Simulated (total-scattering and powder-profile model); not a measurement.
# A simulated diffractometer scan of Ag₃PO₄

Ag₃PO₄ in the cubic space group P4̄3n; a = 6.026 Å. The scan is simulated, not measured: kinematic lines for Cu Kα₁ and Kα₂ radiation, an instrument's peak width, crystallites of 25 nm and a microstrain of 0.1 %, a background and counting noise; each point is the mean of five steps.

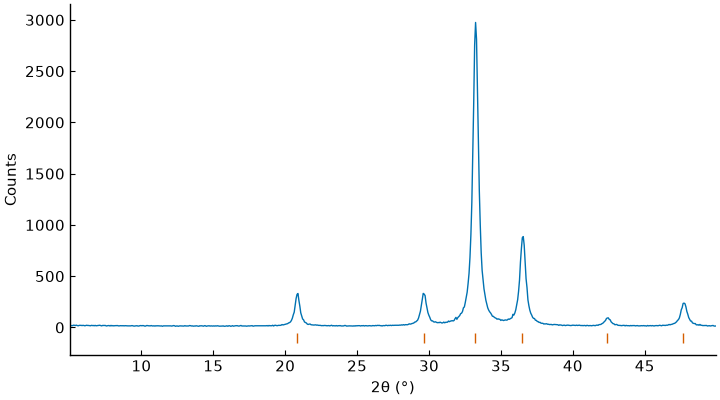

The ticks mark the lines that reach 0.4 % of the strongest; all five that reach 3 % of the strongest form maxima of their own. The highest peak, at 33.24°, is (210) with d = 2.695 Å. Kα₂ sets a second peak of half the height beside each line, 0.13° higher for (310) at 47.7°, where a line is 0.47° wide, so that the two merge.
